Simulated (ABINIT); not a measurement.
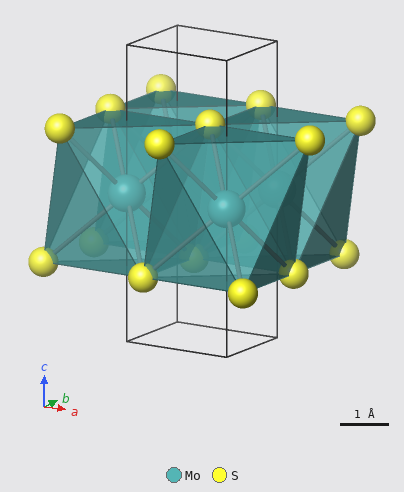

**Figure 1.** The input geometry (polyhedral view of the cell of the calculation, seen slightly off an axis; polyhedra are completed across the faces of the cell). An atom can appear more than once, as a periodic image.

# Run report: MoS$_{2}$, single-point calculation

System: MoS$_{2}$ (3 atoms in the cell).
Method: Kohn-Sham DFT of a periodic cell, LDA, PseudoDojo NC SR LDA v0.4.1 standard, no spin polarisation (ABINIT 10.8.3).

The structure derives from a Materials Project entry.

**The input**
```
# Pseudopotentials
pp_dirpath "./"
pseudos "Mo.upf, S.upf"

# Structure
acell 6.0990240984 6.0990240983 11.9288459328
rprim
     1.0000000000     0.0000000000     0.0000000000
    -0.5000000000     0.8660254038     0.0000000000
     0.0000000000     0.0000000000     1.0000000000
ntypat 2
znucl 42 16
natom 3
typat 1 2 2
xred
     0.0000000000     0.0000000000     0.5000000000
     0.6666666667     0.3333333333     0.7446806800
     0.3333333333     0.6666666667     0.2553193200

# Plane-wave basis
ecut 35.0

# k points
kptopt 1
ngkpt 7 7 3
nshiftk 1
shiftk 0.0 0.0 0.0

# Exchange and correlation
ixc 7

# Bands and occupations
nband 17
occopt 3
tsmear 0.05 eV

# SCF cycle
nstep 100
tolvrs 1.0e-10

# Output
iomode 3
prtwf 0
prteig 0
prtebands 0
enunit 1
prtden 1
prtvha 1
prtvclmb 1
prtpot 1
prtelf 1
```

Hardware: 1 thread of Arm Neoverse V2, 24 GiB of memory available, shared host.

Run as:
```bash
abinit run.abi > log 2>&1
```

**The program's output**
```
.Version 10.8.3 of ABINIT
 Symmetries : space group P-3 m 1 (#164); Bravais hP (primitive hexag.)
================================================================================
 Values of the parameters that define the memory need of the present run
     intxc =       0    ionmov =       0      iscf =       7    lmnmax =       6
     lnmax =       6     mgfft =      64  mpssoang =       3    mqgrid =    3177
     natom =       3  nloc_mem =       1    nspden =       1   nspinor =       1
    nsppol =       1      nsym =      12    n1xccc =    2501    ntypat =       2
    occopt =       3   xclevel =       1
       mpw =        3816          nfft =       82944          nkpt =          20
================================================================================
================================================================================

--------------------------------------------------------------------------------
------------- Echo of variables that govern the present computation ------------
--------------------------------------------------------------------------------
 -outvars: echo values of preprocessed input variables --------
            acell      6.0990240984E+00  6.0990240983E+00  1.1928845933E+01 Bohr
              amu      9.59400000E+01  3.20660000E+01
             ecut      3.50000000E+01 Hartree
           enunit           1
              ixc           7
         kptrlatt        7    0    0      0    7    0      0    0    3
          kptrlen      3.57865378E+01
            natom           3
            nband          17
            ngfft          36      36      64
             nkpt          20
            nstep         100
             nsym          12
           ntypat           2
           occopt           3
        prtebands           0
           prteig           0
           prtelf           1
           prtpot           1
         prtvclmb           1
           prtvha           1
            prtwf           0
            rprim      1.0000000000E+00  0.0000000000E+00  0.0000000000E+00
                      -5.0000000000E-01  8.6602540380E-01  0.0000000000E+00
                       0.0000000000E+00  0.0000000000E+00  1.0000000000E+00
          spgroup         164
           tolvrs      1.00000000E-10
           tsmear      1.83746611E-03 Hartree
            typat      1  2  2
           xangst      0.0000000000E+00  0.0000000000E+00  3.1562367079E+00
                       1.6137322797E+00  9.3168876610E-01  4.7007769957E+00
                       1.7638868755E-11  1.8633775322E+00  1.6116964200E+00
            xcart      0.0000000000E+00  0.0000000000E+00  5.9644229664E+00
                       3.0495120492E+00  1.7606366025E+00  8.8831811009E+00
                       3.3332631118E-11  3.5212732050E+00  3.0456648319E+00
             xred      0.0000000000E+00  0.0000000000E+00  5.0000000000E-01
                       6.6666666667E-01  3.3333333333E-01  7.4468068000E-01
                       3.3333333333E-01  6.6666666667E-01  2.5531932000E-01
            znucl       42.00000   16.00000

================================================================================

 chkinp: Checking input parameters for consistency.

================================================================================
== DATASET  1 ==================================================================

--- !DatasetInfo
iteration_state: {dtset: 1, }
dimensions: {natom: 3, nkpt: 20, mband: 17, nsppol: 1, nspinor: 1, nspden: 1, mpw: 3816, }
cutoff_energies: {ecut:  35.0, pawecutdg:  -1.0, }
electrons: {nelect:   2.60000000E+01, charge:   0.00000000E+00, occopt:   3.00000000E+00, tsmear:   1.83746611E-03, }
meta: {optdriver: 0, ionmov: 0, optcell: 0, iscf: 7, paral_kgb: 0, }
...

 Exchange-correlation functional for the present dataset will be:
  LDA: Perdew-Wang 92 LSD fit to Ceperley-Alder data - ixc=7
  J.P.Perdew and Y.Wang, PRB 45, 13244 (1992)

 Real(R)+Recip(G) space primitive vectors, cartesian coordinates (Bohr,Bohr^-1):
 R(1)=  6.0990241  0.0000000  0.0000000  G(1)=  0.1639607  0.0946627  0.0000000
 R(2)= -3.0495120  5.2819098  0.0000000  G(2)=  0.0000000  0.1893255  0.0000000
 R(3)=  0.0000000  0.0000000 11.9288459  G(3)=  0.0000000  0.0000000  0.0838304
 Unit cell volume ucvol=  3.8428175E+02 bohr^3
 Angles (23,13,12)=  9.00000000E+01  9.00000000E+01  1.20000000E+02 degrees

 getcut: wavevector=  0.0000  0.0000  0.0000  ngfft=  36  36  64
         ecut(hartree)=     35.000   => boxcut(ratio)=   2.01457

--- Pseudopotential description ------------------------------------------------
- pspini: atom type   1  psp file is ./Mo.upf
12 -1012 2 -1 1602                            pspcod,pspxc,lmax,lloc,mmax
     nproj     2     2     2

- pspini: atom type   2  psp file is ./S.upf
12 -1012 2 -1 1132                            pspcod,pspxc,lmax,lloc,mmax
     nproj     2     2     2

   8.62314590E+02                                ecore*ucvol(ha*bohr**3)
--------------------------------------------------------------------------------

================================================================================

--- !BeginCycle
iteration_state: {dtset: 1, }
solver: {iscf: 7, nstep: 100, nline: 4, wfoptalg: 0, }
tolerances: {tolvrs: 1.00E-10, }
...

     iter   Etot(hartree)      deltaE(h)  residm     vres2
 ETOT  1  -92.231135277862    -9.223E+01 9.110E-02 2.112E+03
 ETOT  2  -90.507323092339     1.724E+00 1.246E-01 2.210E+04
 ETOT  3  -92.558361341088    -2.051E+00 1.803E-02 2.162E+01
 ETOT  4  -92.560752637254    -2.391E-03 4.130E-03 2.487E+00
 ETOT  5  -92.561087632316    -3.350E-04 5.979E-04 2.193E+00
 ETOT  6  -92.561257042415    -1.694E-04 5.086E-04 3.999E-01
 ETOT  7  -92.561281541670    -2.450E-05 6.530E-04 1.035E-02
 ETOT  8  -92.561282150711    -6.090E-07 5.890E-04 6.063E-05
 ETOT  9  -92.561282156482    -5.771E-09 6.637E-04 9.611E-07
 ETOT 10  -92.561282156658    -1.751E-10 5.206E-04 2.000E-07
 ETOT 11  -92.561282156685    -2.704E-11 5.194E-04 1.273E-09
 ETOT 12  -92.561282156687    -2.785E-12 3.696E-04 1.045E-10
 ETOT 13  -92.561282156684     3.382E-12 3.384E-04 6.918E-13

 At SCF step   13       vres2   =  6.92E-13 < tolvrs=  1.00E-10 =>converged.

 Compute ELF
--------------------------------------------------------------------------------

 Compute kinetic energy density

 Compute gradient of the electron density
 Electron Localization Function (ELF) [min:0;max:1]
)     Maximum=    9.4299E-01  at reduced coord.    0.6667    0.3333    0.8750
)     Minimum=    4.2505E-08  at reduced coord.    0.0000    0.0000    0.5000
   Integrated=    1.4622E+02

--------------------------------------------------------------------------------
 End of ELF section

 Cartesian components of stress tensor (hartree/bohr^3)
  sigma(1 1)=  2.35251089E-04  sigma(3 2)=  0.00000000E+00
  sigma(2 2)=  2.35251089E-04  sigma(3 1)=  0.00000000E+00
  sigma(3 3)=  1.34617936E-04  sigma(2 1)= -5.75026681E-14

--- !ResultsGS
iteration_state: {dtset: 1, }
comment   : Summary of ground state results
lattice_vectors:
- [  6.0990241,   0.0000000,   0.0000000, ]
- [ -3.0495120,   5.2819098,   0.0000000, ]
- [  0.0000000,   0.0000000,  11.9288459, ]
lattice_lengths: [   6.09902,    6.09902,   11.92885, ]
lattice_angles: [ 90.000,  90.000, 120.000, ] # degrees, (23, 13, 12)
lattice_volume:   3.8428175E+02
convergence: {deltae:  3.382E-12, res2:  6.918E-13, residm:  3.384E-04, diffor: null, }
etotal    :  -9.25612822E+01
entropy   :   0.00000000E+00
fermie    :   2.82798326E-01
cartesian_stress_tensor: # hartree/bohr^3
- [  2.35251089E-04,  -5.75026681E-14,   0.00000000E+00, ]
- [ -5.75026681E-14,   2.35251089E-04,   0.00000000E+00, ]
- [  0.00000000E+00,   0.00000000E+00,   1.34617936E-04, ]
pressure_GPa:  -5.9344E+00
xred      :
- [  0.0000E+00,   0.0000E+00,   5.0000E-01, Mo]
- [  6.6667E-01,   3.3333E-01,   7.4468E-01,  S]
- [  3.3333E-01,   6.6667E-01,   2.5532E-01,  S]
cartesian_forces: # hartree/bohr
- [ -0.00000000E+00,  -0.00000000E+00,  -0.00000000E+00, ]
- [ -0.00000000E+00,  -0.00000000E+00,  -3.26820160E-03, ]
- [ -0.00000000E+00,  -0.00000000E+00,   3.26820160E-03, ]
force_length_stats: {min:   0.00000000E+00, max:   3.26820160E-03, mean:   2.17880107E-03, }
...

 Integrated electronic density in atomic spheres:
 ------------------------------------------------
 Atom  Sphere_radius  Integrated_density
    1        2.00000         10.49298091
    2        2.00000          3.89826853
    3        2.00000          3.89826853
================================================================================

 ----iterations are completed or convergence reached----

 Mean square residual over all n,k,spin=   99.534E-08; max=  33.835E-05
 reduced coordinates (array xred) for    3 atoms
       0.000000000000      0.000000000000      0.500000000000
       0.666666666667      0.333333333333      0.744680680000
       0.333333333333      0.666666666667      0.255319320000
 rms dE/dt=  1.8378E-02; max dE/dt=  3.8986E-02; dE/dt below (all hartree)
    1       0.000000000000      0.000000000000      0.000000000000
    2       0.000000000000      0.000000000000      0.038985873403
    3       0.000000000000      0.000000000000     -0.038985873403

 cartesian coordinates (angstrom) at end:
    1      0.00000000000000     0.00000000000000     3.15623670786412
    2      1.61373227972479     0.93168876609547     4.70077699570643
    3      0.00000000001764     1.86337753219094     1.61169642002181

 cartesian forces (hartree/bohr) at end:
    1     -0.00000000000000    -0.00000000000000    -0.00000000000000
    2     -0.00000000000000    -0.00000000000000    -0.00326820160331
    3     -0.00000000000000    -0.00000000000000     0.00326820160331
 frms,max,avg= 1.5406450E-03 3.2682016E-03   0.000E+00  0.000E+00  0.000E+00 h/b

 cartesian forces (eV/Angstrom) at end:
    1     -0.00000000000000    -0.00000000000000    -0.00000000000000
    2     -0.00000000000000    -0.00000000000000    -0.16805768348574
    3     -0.00000000000000    -0.00000000000000     0.16805768348574
 frms,max,avg= 7.9223152E-02 1.6805768E-01   0.000E+00  0.000E+00  0.000E+00 e/A
 length scales=  6.099024098400  6.099024098300 11.928845932800 bohr
              =  3.227464559432  3.227464559379  6.312473415728 angstroms
 Fermi (or HOMO) energy (eV) =   7.69533   Average Vxc (eV)= -10.90843
 Eigenvalues (   eV  ) for nkpt=  20  k points:
 kpt#   1, nband= 17, wtk=  0.00680, kpt=  0.0000  0.0000  0.0000 (reduced coord)
 -54.04692  -28.13543  -28.09811  -28.09811   -7.16103   -5.69234    0.92183    3.57707
   3.57707    5.82139    6.50768    6.63883    6.63883    7.33804    7.33804   10.81042
  10.81042
 prteigrs : prtvol=0 or 1, do not print more k-points.

--- !EnergyTerms
iteration_state     : {dtset: 1, }
comment             : Components of total free energy in Hartree
kinetic             :  2.99239842397736E+01
hartree             :  2.89156710088318E+01
xc                  : -1.65799371107943E+01
Ewald energy        : -5.70820386635683E+01
psp_core            :  2.24396445994275E+00
local_psp           : -9.16424151669914E+01
non_local_psp       :  1.16600685117486E+01
internal            : -9.25607027210572E+01
'-kT*entropy'       : -5.79435626826175E-04
total_energy        : -9.25612821566840E+01
total_energy_eV     : -2.51872080018876E+03
band_energy         : -8.95973402750619E+00
...

 Cartesian components of stress tensor (hartree/bohr^3)
  sigma(1 1)=  2.35251089E-04  sigma(3 2)=  0.00000000E+00
  sigma(2 2)=  2.35251089E-04  sigma(3 1)=  0.00000000E+00
  sigma(3 3)=  1.34617936E-04  sigma(2 1)= -5.75026681E-14

-Cartesian components of stress tensor (GPa)         [Pressure= -5.9344E+00 GPa]
- sigma(1 1)=  6.92132600E+00  sigma(3 2)=  0.00000000E+00
- sigma(2 2)=  6.92132600E+00  sigma(3 1)=  0.00000000E+00
- sigma(3 3)=  3.96059642E+00  sigma(2 1)= -1.69178691E-09

== END DATASET(S) ==============================================================
================================================================================

 -outvars: echo values of variables after computation  --------
            acell      6.0990240984E+00  6.0990240983E+00  1.1928845933E+01 Bohr
           etotal     -9.2561282157E+01
            fcart     -0.0000000000E+00 -0.0000000000E+00 -0.0000000000E+00
                      -0.0000000000E+00 -0.0000000000E+00 -3.2682016033E-03
                      -0.0000000000E+00 -0.0000000000E+00  3.2682016033E-03
            rprim      1.0000000000E+00  0.0000000000E+00  0.0000000000E+00
                      -5.0000000000E-01  8.6602540380E-01  0.0000000000E+00
                       0.0000000000E+00  0.0000000000E+00  1.0000000000E+00
           strten      2.3525108901E-04  2.3525108899E-04  1.3461793616E-04
                       0.0000000000E+00  0.0000000000E+00 -5.7502668130E-14
           xangst      0.0000000000E+00  0.0000000000E+00  3.1562367079E+00
                       1.6137322797E+00  9.3168876610E-01  4.7007769957E+00
                       1.7638868755E-11  1.8633775322E+00  1.6116964200E+00
             xred      0.0000000000E+00  0.0000000000E+00  5.0000000000E-01
                       6.6666666667E-01  3.3333333333E-01  7.4468068000E-01
                       3.3333333333E-01  6.6666666667E-01  2.5531932000E-01
 Calculation completed.
```

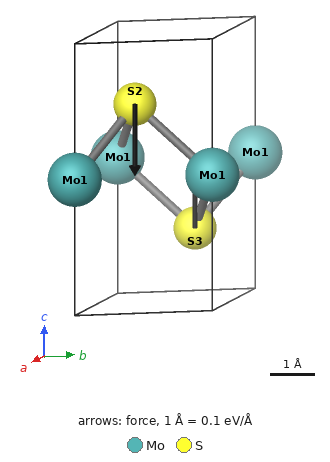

**Figure 2.** Forces on the atoms as black arrows (ball-and-stick view of the cell of the calculation, seen slightly off an axis; atoms are numbered from 1 in the order of the input). The largest act on S2, S3 (0.17 eV/Å). The geometry is not a stationary point of this energy.

**Summary**

- outcome: converged
- space group (tolerance 0.01 Å): P-3m1 (164)
- electrons treated: 26
- free energy: −2518.7208 eV
- Fermi energy: 7.695 eV
- gap on the k-point mesh: none (metallic)
- pressure: −5.93 GPa
- largest force (length of the vector): 0.168 eV/Å
- wall time: 43 s
- peak memory: 0.09 GiB

The cell is under a tension of 5.9 GPa at this level, so it is not at its equilibrium volume.
